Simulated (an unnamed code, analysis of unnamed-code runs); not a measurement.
# The substitutional impurity N_C in C (Fd-3m) at charge 0

Aim: the structure, spin and electronic states of N_C in C (Fd-3m) with charge 0. The model is a cell of 128 host atoms with 1 C taken out and 1 N put in.

Main program and level: unnamed code; plane-wave PAW DFT, LDA; relaxation and single points of a defect supercell.

### 1. Starting point

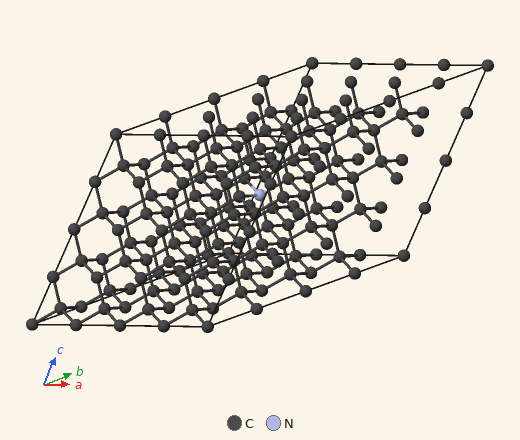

Start, viewed from a free direction; carbon dark grey, nitrogen light blue. Bonds to atoms that aren't drawn are left out. Some periodic images of atoms are drawn too.

The cell holds 128 atoms: 127 C and 1 N. Cell: a = 9.989 Å, b = 9.989 Å, c = 9.989 Å, α = 60.0°, β = 60.0°, γ = 60.0°. It derives from C (space group Fd-3m). Nearest the centre at fractional (0.500, 0.500, 0.500): N85 at 0.00 Å, C86 at 1.53 Å, C78 at 1.53 Å, C84 at 1.53 Å, C54 at 1.53 Å, C117 at 2.50 Å, C93 at 2.50 Å, C87 at 2.50 Å.

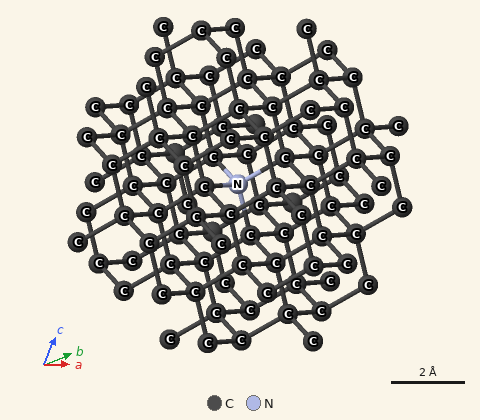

The atoms within 5 Å of the centre.

Screening for the image-charge correction: ε∞ = 5.87, ε0 = 5.87, from a response run on this crystal (DFPT, PBEsol) at that run's own cell.

The cell's shortest repeat is 10.0 Å.

The run is spin-polarised, with the moment locked to 1 μB.

### 2. Relaxing the atoms, LDA

Each atom starts 0.05 Å or so off its site in a random direction: a symmetric start keeps its symmetry, and would miss off-centre moves and Jahn–Teller distortions. Forces are taken at the zone centre alone. The electron count is odd, so at least one spin is unpaired; this run locks the moment at 1 μB.

The input, q0_M1.relax_smeared/input.yaml:

```yaml
crystal:
  lattice:
    - [0.0, 1.76586469, 1.76586469]
    - [1.76586469, 0.0, 1.76586469]
    - [1.76586469, 1.76586469, 0.0]
  atoms:
    - { symbol: C, position: [0.0, 0.0, 0.0] }
    - { symbol: C, position: [0.25, 0.25, 0.25] }
  supercell: [4, 4, 4]
  defects: [{ substitution: { at: 84, symbol: "N" } }]
basis:
  ecutwfc: 420
  xc_grid: 2
hamiltonian:
  xc: lda
kpoints:
  mp_grid: { grid: [1, 1, 1] }
magnetization:
  spin_polarized: true
  initial_magnetization: 1
  spin_locking: { lock_magnetization: hard }
scf:
  occupations: { method: fermi_dirac, width: 0.01 }
  max_iter: 100
output:
  forces: true
  charged_corrections: { epsilon: 5.87, static_epsilon: 5.87 }
relax:
  f_tol: 0.01
  max_steps: 80
  random_displacement: { amplitude: 0.05, seed: 8 }
checkpoint:
  write: "../q0_M1.relax_smeared.run"
  compress: false
  write_wavefunctions: true
  write_every: 100000
```

Command:

```bash
dft run input.yaml --threads 4 --pin off --max-ram 7536MiB --backend cpu --events-out ev --progress --plain --runs-dir out
```

Numbers of over 12 decimals in the logs are rounded to 6 here.

The program printed:

```text
[... repeated set-up lines and file paths are left out, and long positions are rounded to six places ...]
Engine: dft, aarch64-unknown-linux-gnu
Pseudopotentials: kind: paw
Pseudopotential: C, paw, valence charge 4, recommended cutoff 420 eV (normal), C.paw
Pseudopotential: N, paw, valence charge 5, recommended cutoff 420 eV (normal), N.paw
Functional definition: SPW92
  exchange = slater_x
  correlation = pw_c
Crystal: 128 atoms, lattice volume = 704.827 Å³
Basis set: ecut = 420 eV, 13803 PW (Γ), exchange–correlation on 144×144×144 points (8 copies of the dense FFT grid, shifted against one another)
Bands: 385, of which v1, the nominal top of the filled ones, is band 257 counted from 1 (256 counted from 0)
Symmetry: 1 space group operations
k-points: 1
Non-local potential: C, projectors of the file, l = 0: 2, l = 1: 2, l = 2: 1
Non-local potential: N, projectors of the file, l = 0: 2, l = 1: 2, l = 2: 1
PAW form: soft (Blöchl's): semilocal exchange-correlation on the pseudo side does not see the compensation charge
PAW frozen core: C, regenerated for the run's functional, and the local potential with it (the file was generated under x = pbe(κ = 0.804, μ = 0.219515), c = pbe(β = 0.066725))
PAW frozen core: N, regenerated for the run's functional, and the local potential with it (the file was generated under x = pbe(κ = 0.804, μ = 0.219515), c = pbe(β = 0.066725))
PAW one-centre angular grid: C, 110 points (default); XC on 64 Gauss nodes
PAW one-centre angular grid: N, 110 points (default); XC on 64 Gauss nodes
Initial density: superposition of atomic densities (chi_scale 0.1, normalization cell, long waves kept (reshape's long-wave potential 0.20 eV rms))
Starting moments: Σ|m| = 1 μB on 128 of 128 sites
Initial wavefunctions: pseudopotential atomic-orbital guess
Functional: x = slater, c = lda
SCF iter   1: F=—  HF=-31260.850712 eV  |F-HF|=—  |Δ(HF+E_count)|=         —  Δρ=7.69e-2 (↑7.66e-2 ↓7.69e-2)  dr2=1.27e2  dr2_m=6.20e-3  M=1.000 μB ∫|m|=1.001 μB  β_m=0.30  ethr=3.10e-3  ⟨swp⟩=5.0  Hψ=3068  notcnv=0  defer=106
preconditioner: auto → Resta (q_TF=auto, 2.588 Å⁻¹)  ε∞=4.3  [insulator: Δε(μ)=0.086 eV  Ē_g=17.454 eV  σ=0.010 eV  W_gap=0.97  n_scr=180 (ndim 8)  ℏωp=31.7 eV  f_vac=0.000  D(μ)=2.63/eV (n_scr^D=8)  ε∞_Penn≈4.3]
spin=Collinear: Resta preconditioning applied to the charge; magnetization (m = ρ↑ − ρ↓) channel mixes plain (no charge-response kernel on spin).
SCF iter   2: F=—  HF=-31239.106599 eV  |F-HF|=—  |Δ(HF+E_count)|=    2.17e1  Δρ=5.53e-2 (↑5.50e-2 ↓5.53e-2)  dr2=6.49e1  dr2_m=7.60e-3  M=1.000 μB ∫|m|=1.005 μB  β_m=0.65  ethr=3.10e-3  ⟨swp⟩=3.0  Hψ=1416  notcnv=0  defer=240
SCF iter   3: F=—  HF=-31213.956567 eV  |F-HF|=—  |Δ(HF+E_count)|=    2.52e1  Δρ=5.61e-3 (↑5.45e-3 ↓5.61e-3)  dr2=5.85e-1  dr2_m=6.67e-3  M=1.000 μB ∫|m|=1.058 μB  β_m=0.65  ethr=3.10e-3  ⟨swp⟩=4.0  Hψ=1083  notcnv=0  defer=240
SCF iter   4: F=—  HF=-31213.902300 eV  |F-HF|=—  |Δ(HF+E_count)|=   5.43e-2  Δρ=2.52e-3 (↑2.52e-3 ↓2.21e-3)  dr2=7.35e-2  dr2_m=1.99e-3  M=1.000 μB ∫|m|=1.055 μB  β_m=0.76  ethr=1.14e-4  ⟨swp⟩=3.0  Hψ=1429  notcnv=0  defer=240
SCF iter   5: F=—  HF=-31213.921089 eV  |F-HF|=—  |Δ(HF+E_count)|=   1.88e-2  Δρ=6.38e-4 (↑6.25e-4 ↓6.38e-4)  dr2=6.90e-3  dr2_m=2.33e-5  M=1.000 μB ∫|m|=1.049 μB  β_m=0.76  ethr=1.43e-5  ⟨swp⟩=4.0  Hψ=1082  notcnv=0  defer=240
SCF iter   6: F=—  HF=-31213.921371 eV  |F-HF|=—  |Δ(HF+E_count)|=   2.82e-4  Δρ=1.22e-4 (↑1.22e-4 ↓1.06e-4)  dr2=2.36e-4  dr2_m=6.61e-6  M=1.000 μB ∫|m|=1.050 μB  β_m=0.78  ethr=1.35e-6  ⟨swp⟩=2.0  Hψ=1048  notcnv=0  defer=240
SCF iter   7: F=—  HF=-31213.921336 eV  |F-HF|=—  |Δ(HF+E_count)|=   3.48e-5  Δρ=3.29e-5 (↑3.29e-5 ↓2.56e-5)  dr2=1.15e-5  dr2_m=7.32e-7  M=1.000 μB ∫|m|=1.050 μB  β_m=0.82  ethr=4.60e-8  ⟨swp⟩=2.0  Hψ=1059  notcnv=0  defer=240
SCF iter   8: F=—  HF=-31213.921339 eV  |F-HF|=—  |Δ(HF+E_count)|=   2.53e-6  Δρ=7.99e-6 (↑7.99e-6 ↓6.92e-6)  dr2=1.00e-6  dr2_m=4.22e-8  M=1.000 μB ∫|m|=1.051 μB  β_m=0.78  ethr=4.87e-10  ⟨swp⟩=3.5  Hψ=1805  notcnv=0
SCF iter   9: F=-31213.921339 eV  HF=-31213.921339 eV  |F-HF|=7.67e-9  |Δ(HF+E_count)|=   8.57e-8  Δρ=1.31e-6 (↑1.31e-6 ↓1.29e-6)  dr2=2.51e-8  dr2_m=1.37e-9  M=1.000 μB ∫|m|=1.051 μB  ethr=1.96e-10  ⟨swp⟩=3.0  Hψ=1357  notcnv=0
SCF 1 converged in 9 iterations: F = -31213.921339 eV  dr2 = 2.51e-8
  greatest PAW one-centre occupation: 0.832 electrons in one spin orbital (limit 2), on the N atom at site 84 (counted from 0), in its partial waves of l = 0
relax step   1: F+E_penalty+E_count = -31213.92133878 eV  Δ(F+E_penalty+E_count) = +0.000e0 eV  max|allowed force component| = 3.622e0 eV/Å  Δτ_max = 0.0000 Å  (9 SCF iters, dr2 threshold 2.50e-6 eV, accepted)
[... the SCF cycles and remarks between the steps are left out from here to the last step ...]
relax step   2: F+E_penalty+E_count = -31219.97469177 eV  Δ(F+E_penalty+E_count) = -6.053e0 eV  max|allowed force component| = 2.176e0 eV/Å  Δτ_max = 0.0545 Å  (5 SCF iters, dr2 threshold 1.00e-4 eV, accepted)
relax step   3: F+E_penalty+E_count = -31221.68994128 eV  Δ(F+E_penalty+E_count) = -1.715e0 eV  max|allowed force component| = 1.683e0 eV/Å  Δτ_max = 0.2000 Å  (6 SCF iters, dr2 threshold 1.00e-4 eV, accepted)
relax step   4: F+E_penalty+E_count = -31221.87898295 eV  Δ(F+E_penalty+E_count) = -1.890e-1 eV  max|allowed force component| = 1.323e0 eV/Å  Δτ_max = 0.0875 Å  (6 SCF iters, dr2 threshold 1.00e-4 eV, accepted)
relax step   5: F+E_penalty+E_count = -31222.00620054 eV  Δ(F+E_penalty+E_count) = -1.272e-1 eV  max|allowed force component| = 2.732e-1 eV/Å  Δτ_max = 0.0430 Å  (5 SCF iters, dr2 threshold 1.00e-4 eV, accepted)
relax step   6: F+E_penalty+E_count = -31222.01024221 eV  Δ(F+E_penalty+E_count) = -4.042e-3 eV  max|allowed force component| = 5.353e-2 eV/Å  Δτ_max = 0.0078 Å  (4 SCF iters, dr2 threshold 4.66e-6 eV, accepted)
relax step   7: F+E_penalty+E_count = -31222.01059939 eV  Δ(F+E_penalty+E_count) = -3.572e-4 eV  max|allowed force component| = 5.138e-3 eV/Å  Δτ_max = 0.0015 Å  (4 SCF iters, dr2 threshold 1.79e-7 eV, accepted)
iter 1 solved again at ethr=1.57e-11 eV; its pass at ethr=3.10e-3 eV (dr2=8.05e-8 eV) is discarded
SCF iter   1: F=—  HF=-31222.010599 eV  |F-HF|=—  |Δ(HF+E_count)|=         —  Δρ=1.99e-6 (↑1.99e-6 ↓1.94e-6)  dr2=8.04e-8  dr2_m=1.28e-9  M=1.000 μB ∫|m|=1.094 μB  β_m=0.30  ethr=1.57e-11  ⟨swp⟩=1.0  Hψ=2138  notcnv=0  defer=239
SCF iter   2: F=-31222.010599 eV  HF=-31222.010599 eV  |F-HF|=2.02e-8  |Δ(HF+E_count)|=   8.44e-9  Δρ=1.45e-6 (↑1.45e-6 ↓1.43e-6)  dr2=4.17e-8  dr2_m=7.55e-10  M=1.000 μB ∫|m|=1.094 μB  ethr=1.57e-11  ⟨swp⟩=2.5  Hψ=1292  notcnv=0
SCF 8 converged in 2 iterations: F = -31222.010599 eV  dr2 = 4.17e-8
relax step   8: F+E_penalty+E_count = -31222.01059941 eV  Δ(F+E_penalty+E_count) = -1.379e-8 eV  max|allowed force component| = 5.172e-3 eV/Å  Δτ_max = 0.0000 Å  (2 SCF iters, accepted)
NSCF: frozen V_eff on 1 k-points
the band table was solved once a step of the walk had ended and its energy, with any forces and stress, was formed, with the checks that follow a solve (3666 applications of the Hamiltonian). They found nothing against the state; [...]
SCF converged after 2 iterations
Magnetization: 1.0000 μB (257.0000 up, 256.0000 down)
Absolute magnetization: 1.0944 μB (∫|ρ↑−ρ↓|, with the PAW one-centre terms)
Spin contamination: 0.0016 ħ² per cell (⟨S²⟩ above its minimum at these occupations)
Per-site moments (μB) at R_I (Å): [(0.00014421, 0.630672), (0.000591471, 0.630673), (3.205306045076027e-5, 0.630070), [... 125 left out ...]
Free energy (F): -31222.010599 eV
Harris-Foulkes:  -31222.010599 eV  (|F-HF|=2.02e-8)
Internal energy: -31222.010599 eV  (E = F + TS)
E sigma→0 (E₀):  -31222.010599 eV
Fermi energy:    16.401366 (↑ 16.988146, ↓ 15.226935) eV
--- Per-component energies (eV) ---
  E_band       = 2324.019091
  E_kinetic    = 12019.517826
  E_local      = -7968.598727  (includes V_loc(G=0)·N_el)
  E_nonlocal   = 3584.774095
  E_hartree    = 1723.364780
  E_xc         = -6230.222944
  E_vxc        = -7759.004218  (∫ρ·V_xc dr)
  E_paw        = -11790.694538  (= ΣΔE_a)
  E_vpaw       = -999.400102  (= ΣTr[D̂ρ^β])
  E_aug_tail   = 0.001213  (compensation charges beyond the density's cutoff)
  E_ewald      = -22568.212077
  E_core_change = 8.059772  (= ΣΔE_core)
  E_smearing   = -0.000000  (= −TS)
  E_closure    = 0.000000  (closes the sum)
  Σ components = -31222.010599   (vs F -31222.010599, Δ=0.00e0)
--- Forces (eV/Å), atoms counted from 1 ---
  atom   1  C      0.00003633     0.00003155    -0.00004442
  atom   2  C      0.00001426     0.00035653    -0.00010423
  [... 50 atoms left out ...]
  atom  53  C     -0.00068105     0.00115050     0.00082931
  atom  54  C     -0.00263303     0.00234299     0.00111457
  atom  55  C     -0.00158731     0.00085627     0.00068253
  [... 5 atoms left out ...]
  atom  61  C      0.00386441    -0.00416034    -0.00197291
  [... 16 atoms left out ...]
  atom  78  C      0.00460726    -0.00405830     0.00234560
  atom  79  C     -0.00056097     0.00092468    -0.00110036
  [... 4 atoms left out ...]
  atom  84  C      0.00282643     0.00257139    -0.00157869
  atom  85  N     -0.00411339     0.00451352    -0.00517221
  atom  86  C     -0.00270555    -0.00242922    -0.00143864
  atom  87  C     -0.00129963     0.00022199    -0.00088036
  [... 41 atoms left out ...]
  max |Σ_I F_I| component: 2.79e-5 eV/Å
--- Band table (eV) ---
  k-point 0 ↑: bands = ["-8.2935", "-7.3471", "-6.3965", "-6.3964", [... 377 left out ...] "25.1196", "25.1196", "25.1394", "25.1394"]
  k-point 0 ↓: bands = ["-8.2583", "-7.2725", "-6.3921", "-6.3920", [... 377 left out ...] "25.1289", "25.1289", "25.1446", "25.1446"]
--- Relaxed structure (8 steps of the walk, 8 accepted, 0 SCFs on fresh bases) ---
  F+E_penalty+E_count = -31222.01059941 eV   max|allowed force component| = 5.172e-3 eV/Å
  atoms:
    - { symbol: C, position: [0.000510, -0.000237, -0.000598] }
    - { symbol: C, position: [0.063012, 0.062212, 0.061904] }
    [... 50 atoms left out ...]
    - { symbol: C, position: [0.252932, 0.499583, 0.498669] }
    - { symbol: C, position: [0.313779, 0.567632, 0.558834] }
    - { symbol: C, position: [0.252931, 0.499584, 0.747896] }
    [... 5 atoms left out ...]
    - { symbol: C, position: [0.248661, 0.752741, 0.498838] }
    [... 16 atoms left out ...]
    - { symbol: C, position: [0.572654, 0.283345, 0.571538] }
    - { symbol: C, position: [0.502298, 0.245495, 0.750096] }
    [... 4 atoms left out ...]
    - { symbol: C, position: [0.559941, 0.567633, 0.312664] }
    - { symbol: N, position: [0.491791, 0.525929, 0.490678] }
    - { symbol: C, position: [0.559940, 0.567633, 0.558839] }
    - { symbol: C, position: [0.499774, 0.499585, 0.747894] }
    [... 41 atoms left out ...]
```

Run time: 75 s. Hardware: 4 threads of Arm Neoverse V2, shared host; peak memory 1.8 GiB; 4.8 min of CPU time.

Step by step:

```csv
step,energy less that of the first step (eV),largest force component (eV/Å)
1,0.0000,3.6225
2,-6.0534,2.1760
3,-7.7686,1.6830
4,-7.9576,1.3231
5,-8.0849,0.2732
6,-8.0889,0.0535
7,-8.0893,0.0051
8,-8.0893,0.0052
```

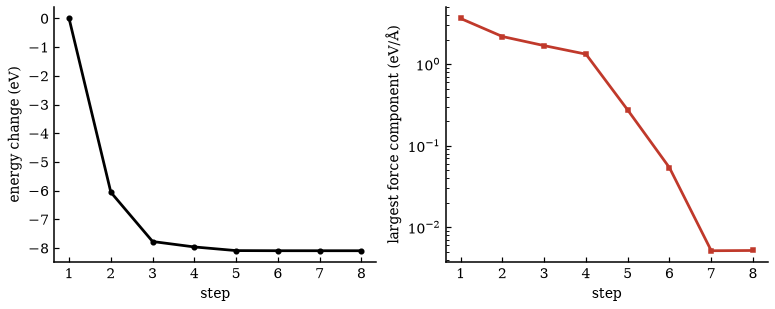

Energy and largest force along the relaxation.

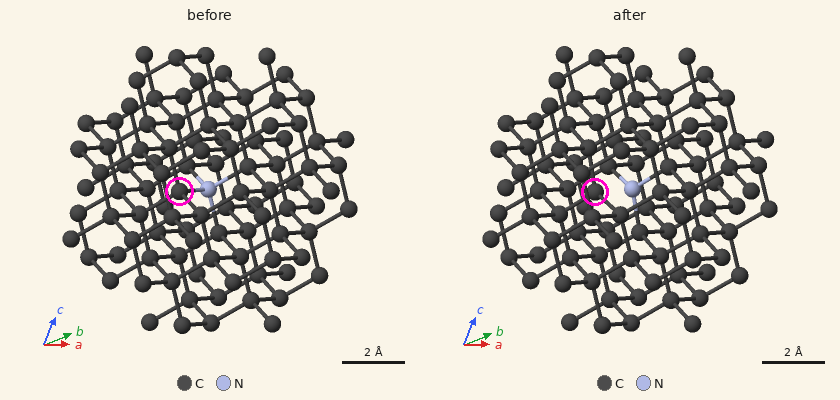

Before and after: the atoms that start within 5 Å of the centre. C78, which moves most, is ringed if it is among them.

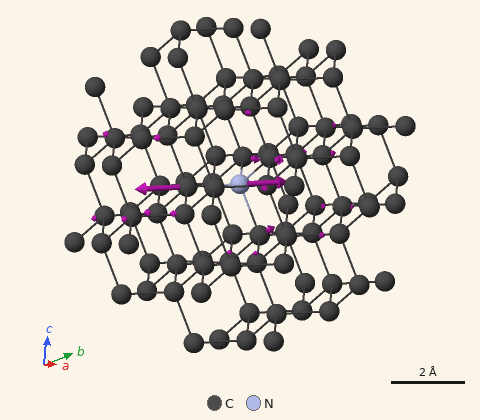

Displacements in the relaxation from the typed sites near the centre, exaggerated, the mean shift taken out; the longest in the cell stands for 0.24 Å.

The atoms that moved most (Å, from the sites as typed, ahead of the random displacement, the mean shift of all atoms taken out):

```csv
atom,dx,dy,dz,length
C78,-0.136,0.136,-0.136,0.235
N85,0.124,-0.124,0.124,0.214
C54,0.017,-0.017,0.044,0.050
C86,0.017,-0.044,0.017,0.050
C84,0.044,-0.017,0.017,0.050
C79,-0.025,0.017,-0.017,0.035
C77,-0.017,0.025,-0.017,0.035
C109,-0.017,0.017,-0.025,0.035
```

The largest force component ends at 0.0052 eV/Å, within the tolerance of 0.01 eV/Å. The energy fell by 8.09 eV, counted from the randomly displaced start.

Neighbours of N85 at the end:

```csv
atom,distance (Å)
C54,1.460
C86,1.460
C84,1.460
C78,1.979
C61,2.350
C93,2.350
C91,2.350
C115,2.487
C117,2.487
C83,2.487
C87,2.487
C53,2.487
C55,2.487
```

(Continued in part 2 of 2.)

[Logs are printed without paths, hosts, clocks, repeated set-up lines and the standing remarks that a program may print on its own settings, such as how far it seeks lower states.]

[Hosts, paths, dates, database ids (printed as entryN), source tags and the programs' standing remarks are cut or masked in the printed files.]

[A defect's name tells the site on which it was built; relaxed atoms can leave that site.]

[For some hosts the program warned that the k-mesh of the response run may be too coarse for force constants and the static dielectric constant; such warnings are not shown here.]
